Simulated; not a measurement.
# O_i (bond centre) (0) in a 216-atom cell of Si (Fd-3m), part 2 of 2

How does the lattice of Si (Fd-3m) respond to O_i (bond centre) at charge 0, and which states lie at the filling edge? The model is a cell of 216 host atoms with 1 O put in.

Plane-wave PAW DFT, LDA; relaxation and single points of a defect supercell.

So far. Step 2 (Relaxing the atoms, LDA): Among the bonds that opened: Si109–Si105 2.34 to 3.19 Å.

### 3. Levels and charges at this geometry

Level of this step: plane-wave PAW DFT, LDA; single point of a neutral defect supercell on the structure relaxed with LDA.

This run also reports how far each state near the gap is spread.

Input file q0.point/input.yaml:

```yaml
crystal:
  checkpoint: "../q0.relax_smeared.run"
  host: checkpoint
basis:
  ecutwfc: 420
  xc_grid: 2
hamiltonian:
  xc: lda
kpoints:
  mp_grid: { grid: [1, 1, 1] }
scf:
  occupations: { method: fermi_dirac, width: 0.01 }
  max_iter: 100
output:
  forces: true
  eigenvalues: true
  charged_corrections:
    epsilon: 13.23
    static_epsilon: 13.23
    defect_position: [0.375, 0.375, 0.375]
  eigenstates: { localisation: true }
  populations: true
  band_densities: [{ bands: [v1, v1] }, { bands: [c1, c1] }]
  write_density: true
  write_potential: true
  volumetric_format: npy
checkpoint:
  write: "../q0.point.run"
  compress: false
  write_wavefunctions: false
  write_every: 100000
```

On the command line:

```bash
dft run input.yaml --threads 4 --pin off --max-ram 14131MiB --backend cpu --events-out ev --progress --plain --runs-dir out
```

Numbers of over 12 decimals in the logs are rounded to 6 here.

The program printed:

```text
[...]
crystal.checkpoint: the structure is that of <dir>, a `relax` run, at its step 9: its result, under lda at a charge of 0 e; 217 atoms read, 0 with a starting moment; no density is read with it (checkpoint.read); crystal.structure_sha256 for this input is
[...]
Crystal: 217 atoms, lattice volume = 4256.168 Å³
Basis set: ecut = 420 eV, 83119 PW (Γ), exchange–correlation on 240×240×240 points (8 copies of the dense FFT grid, shifted against one another)
Bands: 652, of which v1, the nominal top of the filled ones, is band 435 counted from 1 (434 counted from 0)
Symmetry: 1 space group operations
[...]
k-points: 1
[...]
SCF iter   1: F=—  HF=-132020.211797 eV  |F-HF|=—  |Δ(HF+E_count)|=         —  Δρ=4.01e-3  dr2=4.47e-1  ethr=1.77e-3  ⟨swp⟩=6.0  Hψ=2992  notcnv=0  defer=142
[...]
SCF iter   9: F=-132020.088375 eV  HF=-132020.088375 eV  |F-HF|=1.11e-9  |Δ(HF+E_count)|=   1.05e-8  Δρ=1.45e-7  dr2=2.22e-9  ethr=1.15e-11  ⟨swp⟩=8.0  Hψ=3075  notcnv=0
SCF 1 converged in 9 iterations: F = -132020.088375 eV  dr2 = 2.22e-9
[...]
SCF converged after 9 iterations
Free energy (F): -132020.088375 eV
[...]
Internal energy: -132020.088375 eV  (E = F + TS)
E sigma→0 (E₀):  -132020.088375 eV
Fermi energy:    6.505260 eV
[...]
--- Forces (eV/Å), atoms counted from 1 ---
  atom   1  Si    -0.00019103     0.00032242    -0.00010122
  atom   2  Si    -0.00090989    -0.00085176    -0.00208072
  [... 13 atoms left out ...]
  atom  16  Si    -0.00337042    -0.00129144    -0.00061599
  [... 14 atoms left out ...]
  atom  31  Si    -0.00269108    -0.00088406    -0.00022340
  [... 46 atoms left out ...]
  atom  78  Si    -0.00126290    -0.00267619    -0.00346397
  [... 5 atoms left out ...]
  atom  84  Si    -0.00098235     0.00166854     0.00206367
  [... 20 atoms left out ...]
  atom 105  Si     0.00227622    -0.00549188    -0.00246067
  atom 106  Si     0.00014301     0.00313306     0.00100257
  atom 107  Si     0.00098584     0.00084671     0.00107805
  atom 108  Si     0.00039507     0.00156642    -0.00037856
  atom 109  Si     0.00388299    -0.00299679     0.00197873
  [... 107 atoms left out ...]
  atom 217  O      0.00529649     0.00625077     0.00568613
  max |Σ_I F_I| component: 7.40e-6 eV/Å
--- Band table (eV) ---
[...]
--- Löwdin populations: 217 sites ---
  site symbol       q [e]
     0     Si      3.9634
     1     Si      3.9617
  [... 13 atoms left out ...]
    15     Si      3.9962
  [... 14 atoms left out ...]
    30     Si      4.0088
  [... 46 atoms left out ...]
    77     Si      3.9806
  [... 5 atoms left out ...]
    83     Si      3.9589
  [... 20 atoms left out ...]
   104     Si      3.4317
   105     Si      4.0084
   106     Si      3.9800
   107     Si      3.9974
   108     Si      3.4317
  [... 107 atoms left out ...]
   216      O      6.7497
  spilling = 0.009208 (of n_electrons = 870.000000)
--- Band densities, each state counted as filled ---
  window                                       electrons  max residual (eV)  cut levels
  bands: [v1, v1]                               2.000000             3.1e-9           1
  bands: [c1, c1]                               2.000000             1.0e-4           0
```

Wall time 3 min (4 threads of Arm Neoverse V1, shared host); peak memory 6.5 GiB; 12 min of CPU time.

States next to the filling edge at the first k-point, on the run's own zero (eigenstates.tsv). The participation number counts the atoms that a state is spread over, of 217; bands count from 0.

```tsv
spin	band	energy (eV)	occupation	participation	largest share on	share
both	429	5.675	2.00	148.6	Si204	0.02
both	430	5.714	2.00	146.4	Si111	0.01
both	431	5.718	2.00	145.3	Si12	0.01
both	432	6.213	2.00	211.7	Si87	0.01
both	433	6.236	2.00	215.9	Si142	0.01
both	434	6.236	2.00	215.9	Si208	0.01
both	435	6.768	0.00	197.6	Si105	0.01
both	436	6.810	0.00	207.0	Si215	0.01
both	437	6.810	0.00	205.5	Si196	0.01
both	438	6.816	0.00	191.1	Si211	0.01
both	439	6.817	0.00	178.1	Si167	0.01
```

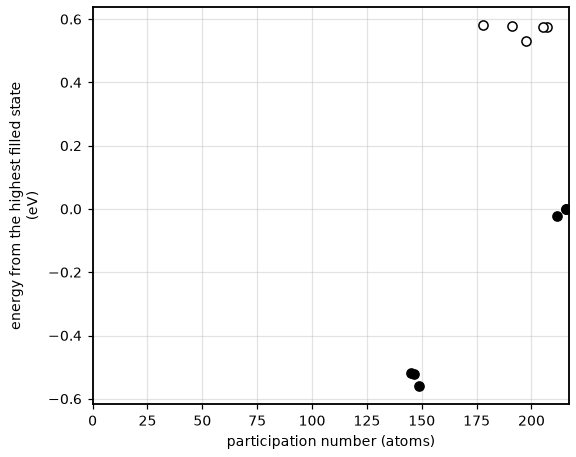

States next to the filling edge at the first k-point: energy against spread. Filled marks are occupied, open marks empty.

Under LDA at the zone centre alone, the highest filled state is spread over 216 of 217 atoms, and the lowest empty one, 0.53 eV above it, is spread over 198 of 217 atoms.

Löwdin populations of the atoms near the centre, and their excess over far atoms of the same element, which can also hold differences between inequivalent host sites (the log counts sites from 0):

```tsv
atom	distance from the centre (Å)	electrons	excess
O217	0.30	6.750	-
Si105	1.59	3.432	-0.532
Si109	1.60	3.432	-0.532
Si31	3.03	4.009	0.045
Si106	3.04	4.008	0.045
Si16	3.08	3.996	0.033
Si108	3.08	3.997	0.034
Si78	3.12	3.981	0.017
```

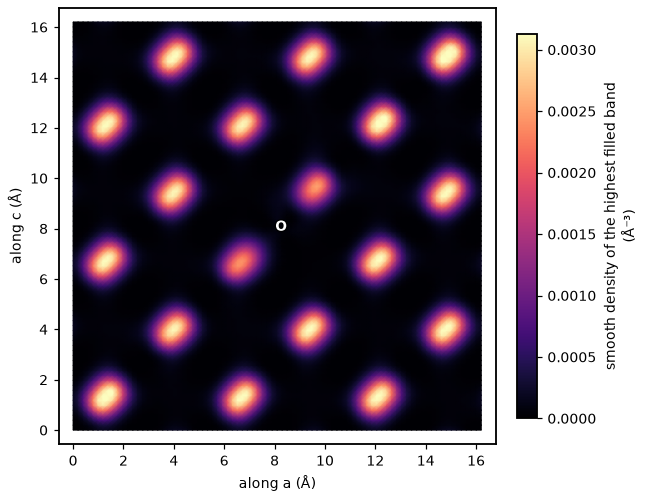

Smooth density of the highest filled band in the ac plane at fractional y = 0.375, through the centre, with atoms of O within 0.45 Å of it.

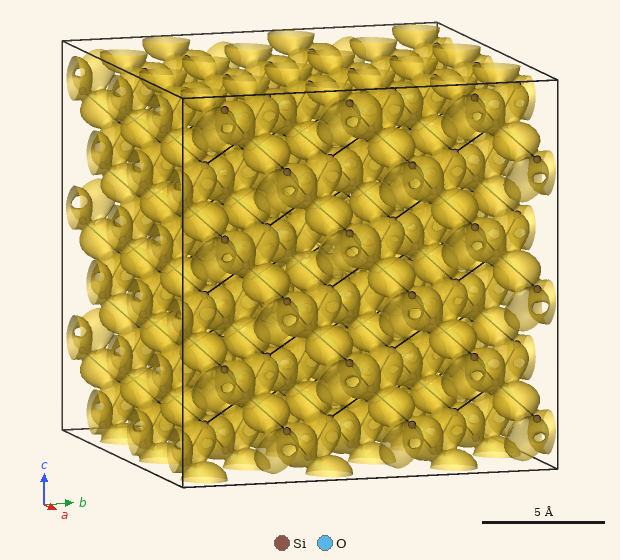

Surface of smooth density of the highest filled band = 7.0e-4 Å⁻³, which holds about 70 % of the integral of its size.

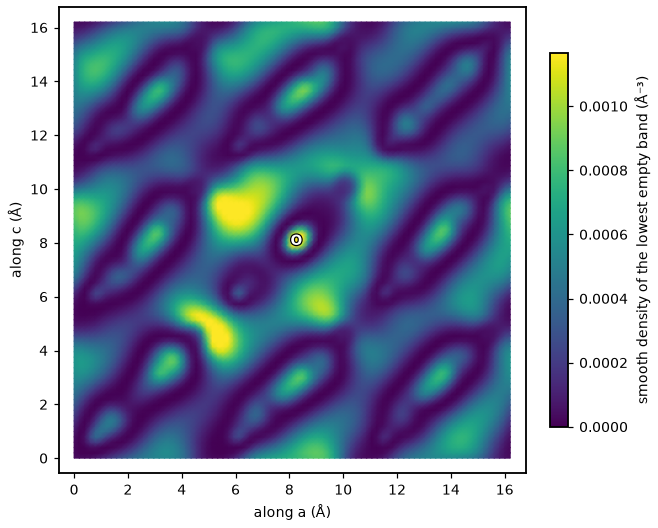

Smooth density of the lowest empty band in the ac plane at fractional y = 0.375, through the centre, with atoms of O within 0.45 Å of it.

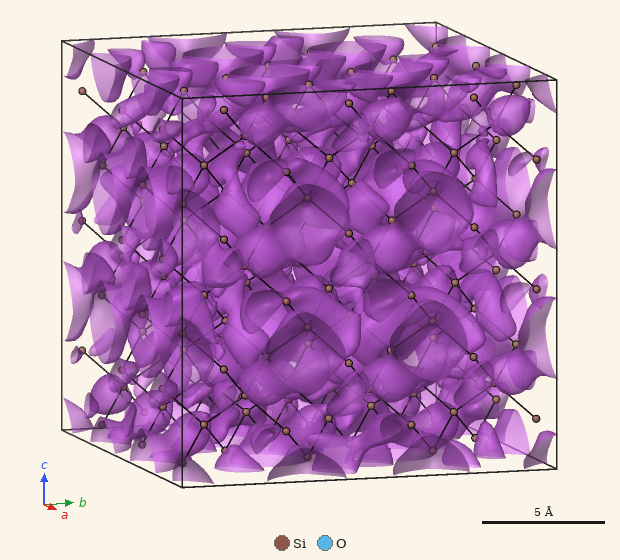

Surface of smooth density of the lowest empty band = 6.0e-4 Å⁻³, which holds about 70 % of the integral of its size.

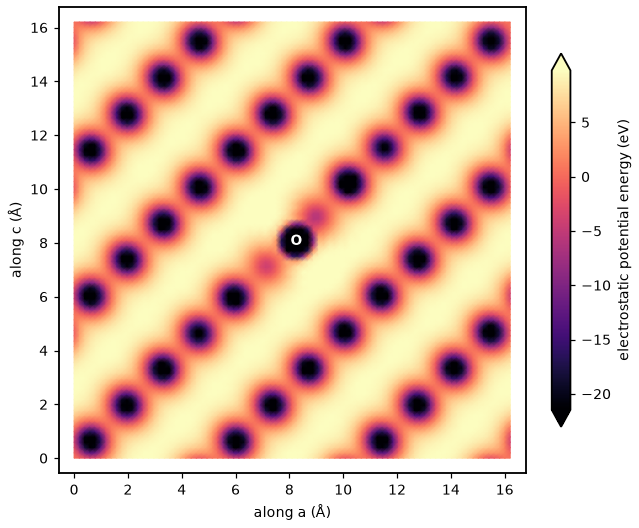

Electrostatic potential energy in the ac plane at fractional y = 0.375, through the centre, with atoms of O within 0.45 Å of it. With pseudopotentials it is smooth inside the atoms' cores, unlike the true potential.

From the caveats of place-levels on the LDA run of this state at the zone centre alone, each cut to its opening words:

- charge 0: its only k-point is the zone centre, where a defect's energies can be off by tenths of an eV or more

### 4. Outcome

```json
{
 "charge": "0",
 "total moment": "none, the run has no spin polarisation",
 "energy gained in the first finished relaxation of this state as set up": "14.50 eV, from the start as set up",
 "largest displacement from the places given at the start": "0.43 Å",
 "neighbours of O217": "Si 1.62, Si 1.62, Si 2.93, Si 2.94, Si 3.09, Si 3.10 Å",
 "highest filled state at the first k-point": "spread over 216 of 217 atoms",
 "lowest empty state at the first k-point": "0.53 eV above it, spread over 198 of 217 atoms"
}
```

What this shows: At charge 0 the cell relaxes by 14.50 eV from its start (a figure that depends in part on that start) in its first finished relaxation; after the last one (LDA) atoms stand up to 0.43 Å from the places given at the start; at the first k-point the highest filled state is spread over 216 of 217 atoms and the lowest empty one lies 0.53 eV above it. place-levels (LDA) holds charge 0 at 0 μB (lowest) and 2 μB (0.51 eV over the lowest). The energy fell by 14.503 eV from the randomly displaced start; against the sites as typed, Si105 ends farthest off, by 0.43 Å, once the mean shift is taken out. Keep in mind: LDA makes the gap too small and tends to spread out bound carriers.

[Logs are printed without paths, hosts, clocks, repeated set-up lines and the standing remarks that a program may print on its own settings, such as how far it seeks lower states.]

[Hosts, paths, dates, database ids (printed as entryN), source tags and the programs' standing remarks are cut or masked in the printed files.]

[A defect's name tells the site on which it was built; relaxed atoms can leave that site.]

[For some hosts the program warned that the k-mesh of the response run may be too coarse for force constants and the static dielectric constant; such warnings are not shown here.]
